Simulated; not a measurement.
# La on the Ga site in GaN: how the atoms around it move

La on the Ga site in GaN, a crystal with space group P6₃mc: charge state −1, in a supercell of 72 atoms whose total spin moment was set to 1 μB. The atoms were relaxed with r²SCAN.

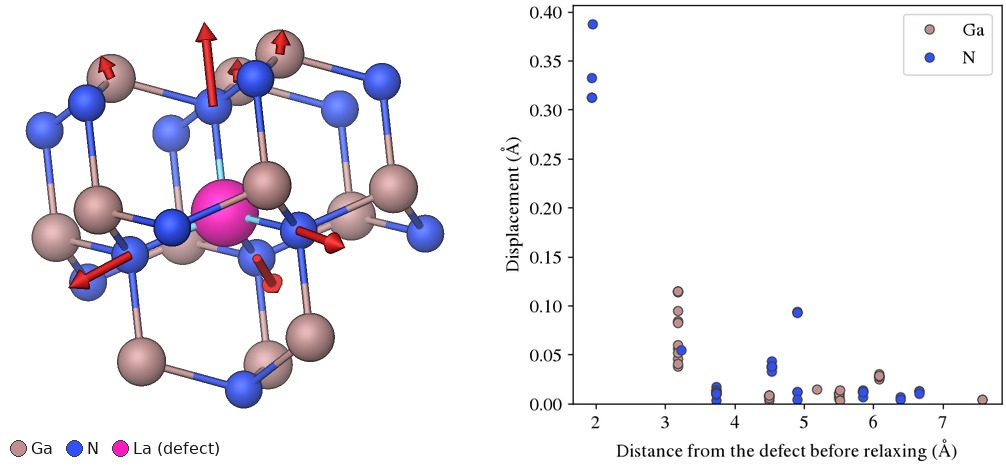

Left: the surroundings of the defect before relaxing, with arrows 4 times as long as the displacements. Right: how far each other atom moves.

The nearest neighbours of the La atom are four N. Their distance from it grows from 1.95 to 2.28 Å on average. The largest displacement of another atom is 0.39 Å; beyond 4.8 Å, half the shortest distance between a defect and its periodic image, no atom moves by more than 0.10 Å.

Measured cost: 8.2 min on 4 threads of Arm Neoverse V1, shared host (relaxation of atoms, r2SCAN, spin-polarised, LaGa35N36, 72 atoms, charge -1, k-mesh 1×1×1, cutoff 500 eV).
